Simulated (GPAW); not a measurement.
# Momentum dependence of losses in BiSe

BiSe, cubic, space group Fm3̄m (No. 225), a = 5.990 Å. GPAW computed the loss function with RPBE in the random-phase approximation, with local fields, on 12 × 12 × 12 k-points and with Lorentzian lines of 0.30 eV full width. Each curve belongs to one momentum that the fast electron hands over, and is widened by a Gaussian of 0.8 eV, much as a spectrometer would do.

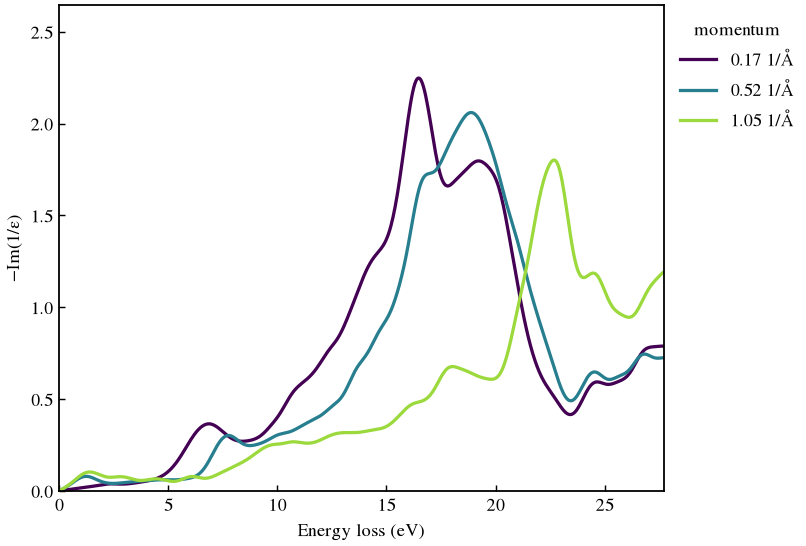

```
momentum (1/Å)  highest point (eV)  its height
          0.17                16.5        2.25
          0.52                18.9        2.06
          1.05                22.7        1.80
```

The highest point moves up with momentum, from 16.5 to 22.7 eV. Such a step can come from weight that passes from one maximum to another, rather than from one excitation that shifts. The momentum points along a cube edge.

Small ripples in the curves can come from the mesh.

Measured cost of this study's runs, whether or not they are used above (GPAW, RPBE, BiSe, 2 atoms, cutoff 450 eV), all on 1 thread of Arm Neoverse V2, shared host:

| run | k-mesh | local-field cutoff | wall time |
| --- | --- | --- | --- |
| SCF | 7×7×7 | – | 5.8 s |
| states at fixed density | 12×12×12 | – | 84 s |
| loss spectrum | 12×12×12 | 30 eV | 49 s |

Each time is that of one step. Some steps read the files of earlier runs, which need not all be listed here.
